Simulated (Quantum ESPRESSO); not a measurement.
# Fields calculation of Al₂BSe₃ (part 1 of 3)

System: Al₂BSe₃ (Cmmm, 6 atoms in the cell).
Method: Kohn-Sham DFT of a periodic cell, PBE, SPMS 1.0 PBE, no spin polarisation (Quantum ESPRESSO 7.5).

The structure was made by swapping elements on the sites of another compound; it need not be a known phase.

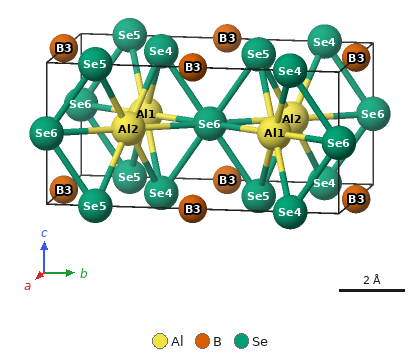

Fig. 1: The structure as given in the input (ball-and-stick view of the cell 2 times as large as that of the calculation, set on its symmetry axes, seen slightly off an axis; atoms are numbered from 1 in the order of the input). An atom can appear more than once, as a periodic image.

**The input**
```
&CONTROL
  calculation = 'scf'
  prefix = 'pwscf'
  outdir = './tmp'
  pseudo_dir = './pseudo'
  tprnfor = .true.
  tstress = .true.
  disk_io = 'low'
/
&SYSTEM
  ibrav = 0
  nat = 6
  ntyp = 3
  ecutwfc = 70
  nbnd = 39
  occupations = 'tetrahedra'
/
&ELECTRONS
  conv_thr = 1.2d-09
  electron_maxstep = 120
  mixing_beta = 0.2
  mixing_ndim = 4
/
ATOMIC_SPECIES
Al    26.9815 13_Al_3_1.9_1.9_pbe_n_v1.0.upf
B     10.8100 05_B_3_1.5_1.7_pbe_n_v1.0.upf
Se    78.9710 34_Se_16_1.9_2.1_pbe_n_v1.0.upf
CELL_PARAMETERS angstrom
   2.7675792400   -4.5926284200    0.0000000000
   2.7675792400    4.5926284200    0.0000000000
   0.0000000000    0.0000000000    4.4253151300
ATOMIC_POSITIONS crystal
Al     0.0000000000    0.5000000000    0.5000000000
Al     0.5000000000    0.0000000000    0.5000000000
B      0.5000000000    0.5000000000    0.0000000000
Se     0.1665857500    0.8334142500    0.0000000000
Se     0.8334142500    0.1665857500    0.0000000000
Se     0.0000000000    0.0000000000    0.5000000000
K_POINTS automatic
6 6 6 0 0 0
```

**File pp_density.in**
```
&INPUTPP
  prefix = 'pwscf'
  outdir = './tmp'
  filplot = 'density.dat'
  plot_num = 0
/
&PLOT
  nfile = 1
  filepp(1) = 'density.dat'
  iflag = 3
  output_format = 6
  fileout = 'density.cube'
/
```

**File pp_potential.in**
```
&INPUTPP
  prefix = 'pwscf'
  outdir = './tmp'
  filplot = 'potential.dat'
  plot_num = 11
/
&PLOT
  nfile = 1
  filepp(1) = 'potential.dat'
  iflag = 3
  output_format = 6
  fileout = 'potential.cube'
/
```

**File pp_elf.in**
```
&INPUTPP
  prefix = 'pwscf'
  outdir = './tmp'
  filplot = 'elf.dat'
  plot_num = 8
/
&PLOT
  nfile = 1
  filepp(1) = 'elf.dat'
  iflag = 3
  output_format = 6
  fileout = 'elf.cube'
/
```

**File pp_potential_ks.in**
```
&INPUTPP
  prefix = 'pwscf'
  outdir = './tmp'
  filplot = 'potential_ks.dat'
  plot_num = 1
/
&PLOT
  nfile = 1
  filepp(1) = 'potential_ks.dat'
  iflag = 3
  output_format = 6
  fileout = 'potential_ks.cube'
/
```

Run on 1 thread of Intel Xeon @ 2.50GHz (Skylake/Cascade Lake), 16 GiB of memory available, shared host.

Launch command:
```bash
OMP_NUM_THREADS=1 pw.x -in pw.in > pw.out
OMP_NUM_THREADS=1 pp.x -in pp_density.in > pp_density.out
OMP_NUM_THREADS=1 pp.x -in pp_potential.in > pp_potential.out
OMP_NUM_THREADS=1 pp.x -in pp_elf.in > pp_elf.out
OMP_NUM_THREADS=1 pp.x -in pp_potential_ks.in > pp_potential_ks.out
```

**Log**
```
This program is part of the open-source Quantum ESPRESSO suite
     for quantum simulation of materials; please cite
         "P. Giannozzi et al., J. Phys.:Condens. Matter 21 395502 (2009);
         "P. Giannozzi et al., J. Phys.:Condens. Matter 29 465901 (2017);
         "P. Giannozzi et al., J. Chem. Phys. 152 154105 (2020);
          URL
     in publications or presentations arising from this work. More details at

     Message from routine iosys:
     BEWARE:  force calculation with tetrahedra (not recommanded)
     Message from routine iosys:
     BEWARE: stress calculation with tetrahedra (not recommanded)
     Message from routine setup:
     using ibrav=0 with symmetry is DISCOURAGED, use correct ibrav instead

     G-vector sticks info
     --------------------
     sticks:   dense  smooth     PW     G-vecs:    dense   smooth      PW
     Sum        2013    2013    595                59993    59993    9591

     Using Slab Decomposition

     bravais-lattice index     =            0
     lattice parameter (alat)  =      10.1328  a.u.
     unit-cell volume          =     759.1580 (a.u.)^3
     number of atoms/cell      =            6
     number of atomic types    =            3
     number of electrons       =        57.00
     number of Kohn-Sham states=           39
     kinetic-energy cutoff     =      70.0000  Ry
     charge density cutoff     =     280.0000  Ry
     scf convergence threshold =      1.2E-09
     mixing beta               =       0.2000
     number of iterations used =            4  plain     mixing
     Exchange-correlation= PBE
                           (   1   4   3   4   0   0   0)

     celldm(1)=  10.132832  celldm(2)=   0.000000  celldm(3)=   0.000000
     celldm(4)=   0.000000  celldm(5)=   0.000000  celldm(6)=   0.000000

     crystal axes: (cart. coord. in units of alat)
               a(1) = (   0.516141  -0.856504   0.000000 )
               a(2) = (   0.516141   0.856504   0.000000 )
               a(3) = (   0.000000   0.000000   0.825301 )

     reciprocal axes: (cart. coord. in units 2 pi/alat)
               b(1) = (  0.968728 -0.583769  0.000000 )
               b(2) = (  0.968728  0.583769 -0.000000 )
               b(3) = ( -0.000000  0.000000  1.211680 )

     PseudoPot. # 1 for Al read from file:
     13_Al_3_1.9_1.9_pbe_n_v1.0.upf
     Pseudo is Norm-conserving + core correction, Zval =  3.0
     Generated using ONCVPSP code by D. R. Hamann
     Using radial grid of 1872 points,  6 beta functions with:
                l(1) =   0
                l(2) =   0
                l(3) =   1
                l(4) =   1
                l(5) =   2
                l(6) =   2

     PseudoPot. # 2 for B  read from file:
     05_B_3_1.5_1.7_pbe_n_v1.0.upf
     Pseudo is Norm-conserving + core correction, Zval =  3.0
     Generated using ONCVPSP code by D. R. Hamann
     Using radial grid of 1526 points,  4 beta functions with:
                l(1) =   0
                l(2) =   0
                l(3) =   1
                l(4) =   1

     PseudoPot. # 3 for Se read from file:
     34_Se_16_1.9_2.1_pbe_n_v1.0.upf
     Pseudo is Norm-conserving + core correction, Zval = 16.0
     Generated using ONCVPSP code by D. R. Hamann
     Using radial grid of 1204 points,  6 beta functions with:
                l(1) =   0
                l(2) =   0
                l(3) =   1
                l(4) =   1
                l(5) =   2
                l(6) =   2

     atomic species   valence    mass     pseudopotential
     Al                3.00    26.98150     Al( 1.00)
     B                 3.00    10.81000     B ( 1.00)
     Se               16.00    78.97100     Se( 1.00)

      8 Sym. Ops., with inversion, found

   Cartesian axes

     site n.     atom                  positions (alat units)
         1        Al     tau(   1) = (   0.2580703   0.4282519   0.4126503  )
         2        Al     tau(   2) = (   0.2580703  -0.4282519   0.4126503  )
         3        B      tau(   3) = (   0.5161407   0.0000000   0.0000000  )
         4        Se     tau(   4) = (   0.5161407   0.5711412   0.0000000  )
         5        Se     tau(   5) = (   0.5161407  -0.5711412   0.0000000  )
         6        Se     tau(   6) = (   0.0000000   0.0000000   0.4126503  )

     number of k points=    52 (tetrahedron method)
                       cart. coord. in units 2pi/alat
        k(    1) = (   0.0000000   0.0000000   0.0000000), wk =   0.0092593
        k(    2) = (   0.0000000   0.0000000   0.2019466), wk =   0.0185185
        k(    3) = (   0.0000000   0.0000000   0.4038932), wk =   0.0185185
        k(    4) = (   0.0000000   0.0000000  -0.6058398), wk =   0.0092593
        k(    5) = (   0.1614547   0.0972948   0.0000000), wk =   0.0370370
        k(    6) = (   0.1614547   0.0972948   0.2019466), wk =   0.0740741
        k(    7) = (   0.1614547   0.0972948   0.4038932), wk =   0.0740741
        k(    8) = (   0.1614547   0.0972948  -0.6058398), wk =   0.0370370
        k(    9) = (   0.3229094   0.1945895   0.0000000), wk =   0.0370370
        k(   10) = (   0.3229094   0.1945895   0.2019466), wk =   0.0740741
        k(   11) = (   0.3229094   0.1945895   0.4038932), wk =   0.0740741
        k(   12) = (   0.3229094   0.1945895  -0.6058398), wk =   0.0370370
        k(   13) = (  -0.4843641  -0.2918843   0.0000000), wk =   0.0185185
        k(   14) = (  -0.4843641  -0.2918843   0.2019466), wk =   0.0370370
        k(   15) = (  -0.4843641  -0.2918843   0.4038932), wk =   0.0370370
        k(   16) = (  -0.4843641  -0.2918843  -0.6058398), wk =   0.0185185
        k(   17) = (   0.3229094   0.0000000   0.0000000), wk =   0.0185185
        k(   18) = (   0.3229094   0.0000000   0.2019466), wk =   0.0370370
        k(   19) = (   0.3229094   0.0000000   0.4038932), wk =   0.0370370
        k(   20) = (   0.3229094   0.0000000  -0.6058398), wk =   0.0185185
        k(   21) = (   0.4843641   0.0972948   0.0000000), wk =   0.0370370
        k(   22) = (   0.4843641   0.0972948   0.2019466), wk =   0.0740741
        k(   23) = (   0.4843641   0.0972948   0.4038932), wk =   0.0740741
        k(   24) = (   0.4843641   0.0972948  -0.6058398), wk =   0.0370370
        k(   25) = (  -0.3229094  -0.3891790   0.0000000), wk =   0.0370370
        k(   26) = (  -0.3229094  -0.3891790   0.2019466), wk =   0.0740741
        k(   27) = (  -0.3229094  -0.3891790   0.4038932), wk =   0.0740741
        k(   28) = (  -0.3229094  -0.3891790  -0.6058398), wk =   0.0370370
        k(   29) = (  -0.1614547  -0.2918843   0.0000000), wk =   0.0370370
        k(   30) = (  -0.1614547  -0.2918843   0.2019466), wk =   0.0740741
        k(   31) = (  -0.1614547  -0.2918843   0.4038932), wk =   0.0740741
        k(   32) = (  -0.1614547  -0.2918843  -0.6058398), wk =   0.0370370
        k(   33) = (   0.0000000  -0.1945895   0.0000000), wk =   0.0185185
        k(   34) = (   0.0000000  -0.1945895   0.2019466), wk =   0.0370370
        k(   35) = (   0.0000000  -0.1945895   0.4038932), wk =   0.0370370
        k(   36) = (   0.0000000  -0.1945895  -0.6058398), wk =   0.0185185
        k(   37) = (   0.6458188   0.0000000   0.0000000), wk =   0.0185185
        k(   38) = (   0.6458188   0.0000000   0.2019466), wk =   0.0370370
        k(   39) = (   0.6458188   0.0000000   0.4038932), wk =   0.0370370
        k(   40) = (   0.6458188   0.0000000  -0.6058398), wk =   0.0185185
        k(   41) = (  -0.1614547  -0.4864738   0.0000000), wk =   0.0370370
        k(   42) = (  -0.1614547  -0.4864738   0.2019466), wk =   0.0740741
        k(   43) = (  -0.1614547  -0.4864738   0.4038932), wk =   0.0740741
        k(   44) = (  -0.1614547  -0.4864738  -0.6058398), wk =   0.0370370
        k(   45) = (   0.0000000  -0.3891790   0.0000000), wk =   0.0185185
        k(   46) = (   0.0000000  -0.3891790   0.2019466), wk =   0.0370370
        k(   47) = (   0.0000000  -0.3891790   0.4038932), wk =   0.0370370
        k(   48) = (   0.0000000  -0.3891790  -0.6058398), wk =   0.0185185
        k(   49) = (  -0.9687282   0.0000000   0.0000000), wk =   0.0092593
        k(   50) = (  -0.9687282   0.0000000   0.2019466), wk =   0.0185185
        k(   51) = (  -0.9687282   0.0000000   0.4038932), wk =   0.0185185
        k(   52) = (  -0.9687282   0.0000000  -0.6058398), wk =   0.0092593

     Dense  grid:    59993 G-vectors     FFT dimensions: (  54,  54,  45)

     Initial potential from superposition of free atoms

     starting charge      56.9946, renormalised to      57.0000
     Starting wfcs are   39 randomized atomic wfcs

     Self-consistent Calculation

     iteration #  1     ecut=    70.00 Ry     beta= 0.20
     Davidson diagonalization with overlap
     ethr =  1.00E-02,  avg # of iterations =  4.6

     Threshold (ethr) on eigenvalues was too large:
     Diagonalizing with lowered threshold

     Davidson diagonalization with overlap
     ethr =  1.09E-04,  avg # of iterations =  7.0

     total energy              =    -703.64648442 Ry
     estimated scf accuracy    <       0.06654499 Ry

     iteration #  2     ecut=    70.00 Ry     beta= 0.20
     Davidson diagonalization with overlap
     ethr =  1.17E-04,  avg # of iterations =  1.2

     total energy              =    -703.64799213 Ry
     estimated scf accuracy    <       0.01627574 Ry

     iteration #  3     ecut=    70.00 Ry     beta= 0.20
     Davidson diagonalization with overlap
     ethr =  2.86E-05,  avg # of iterations =  2.2

     total energy              =    -703.64654101 Ry
     estimated scf accuracy    <       0.00706212 Ry

     iteration #  4     ecut=    70.00 Ry     beta= 0.20
     Davidson diagonalization with overlap
     ethr =  1.24E-05,  avg # of iterations =  2.8

     total energy              =    -703.64690204 Ry
     estimated scf accuracy    <       0.00041186 Ry

     iteration #  5     ecut=    70.00 Ry     beta= 0.20
     Davidson diagonalization with overlap
     ethr =  7.23E-07,  avg # of iterations =  5.3

     total energy              =    -703.64692310 Ry
     estimated scf accuracy    <       0.00008691 Ry

     iteration #  6     ecut=    70.00 Ry     beta= 0.20
     Davidson diagonalization with overlap
     ethr =  1.52E-07,  avg # of iterations =  2.0

     total energy              =    -703.64694187 Ry
     estimated scf accuracy    <       0.00004986 Ry

     iteration #  7     ecut=    70.00 Ry     beta= 0.20
     Davidson diagonalization with overlap
     ethr =  8.75E-08,  avg # of iterations =  1.2

     total energy              =    -703.64694443 Ry
     estimated scf accuracy    <       0.00000363 Ry

     iteration #  8     ecut=    70.00 Ry     beta= 0.20
     Davidson diagonalization with overlap
     ethr =  6.37E-09,  avg # of iterations =  2.2

     total energy              =    -703.64694463 Ry
     estimated scf accuracy    <       0.00000127 Ry

     iteration #  9     ecut=    70.00 Ry     beta= 0.20
     Davidson diagonalization with overlap
     ethr =  2.23E-09,  avg # of iterations =  1.5

     total energy              =    -703.64694448 Ry
     estimated scf accuracy    <       0.00000024 Ry

     iteration # 10     ecut=    70.00 Ry     beta= 0.20
     Davidson diagonalization with overlap
     ethr =  4.22E-10,  avg # of iterations =  2.0

     total energy              =    -703.64694436 Ry
     estimated scf accuracy    <       0.00000010 Ry

     iteration # 11     ecut=    70.00 Ry     beta= 0.20
     Davidson diagonalization with overlap
     ethr =  1.70E-10,  avg # of iterations =  2.0

     total energy              =    -703.64694445 Ry
     estimated scf accuracy    <          5.0E-09 Ry

     iteration # 12     ecut=    70.00 Ry     beta= 0.20
     Davidson diagonalization with overlap
     ethr =  8.83E-12,  avg # of iterations =  3.2

     total energy              =    -703.64694446 Ry
     estimated scf accuracy    <          1.4E-09 Ry

     iteration # 13     ecut=    70.00 Ry     beta= 0.20
     Davidson diagonalization with overlap
     ethr =  2.38E-12,  avg # of iterations =  2.0

     End of self-consistent calculation

          k = 0.0000 0.0000 0.0000 (  7505 PWs)   bands (ev):

   -39.1612 -39.1603 -39.0525 -39.0241 -38.9981 -38.8236 -38.8207 -38.7997
   -38.7969 -38.7328 -38.7315 -38.6413 -38.6394 -38.6312 -38.6276  -6.6548
    -3.4037  -2.5125   2.6706   3.5552   3.7976   4.5125   4.6929   4.8303
     6.1567   6.3369   8.3424   8.8962   9.2296  10.8384  11.4112  11.6255
    11.9492  12.1584  12.1593  14.1520  15.1802  15.4016  17.3575

          k = 0.0000 0.0000 0.2019 (  7514 PWs)   bands (ev):

   -39.1612 -39.1603 -39.0525 -39.0241 -38.9982 -38.8236 -38.8205 -38.7994
   -38.7972 -38.7328 -38.7315 -38.6413 -38.6393 -38.6312 -38.6276  -6.4718
    -3.3115  -2.9671   2.2784   3.7067   3.9544   4.2492   4.6858   5.3825
     5.9435   6.6058   8.1685   8.6432   9.7062  10.2981  10.8181  10.9123
    11.9839  12.2194  14.1968  14.8024  15.8540  16.6299  17.0917

          k = 0.0000 0.0000 0.4039 (  7506 PWs)   bands (ev):

   -39.1613 -39.1601 -39.0525 -39.0241 -38.9983 -38.8237 -38.8202 -38.7989
   -38.7977 -38.7327 -38.7315 -38.6413 -38.6393 -38.6313 -38.6275  -5.9332
    -3.9917  -3.1038   2.4552   2.4655   4.3524   4.5300   4.7343   5.1724
     6.3906   7.5220   7.7878   8.1654   8.9647   9.5453  11.0439  12.0572
    12.3836  12.4909  15.4367  16.0209  16.6955  16.7336  17.0490

          k = 0.0000 0.0000-0.6058 (  7498 PWs)   bands (ev):
```

Time and hardware: the Quantum ESPRESSO run behind this (6 atoms in its input) took 5.4 min (wall time) on one thread of Intel Xeon Platinum 8175M (Skylake/Cascade Lake). The machine was shared with other jobs.
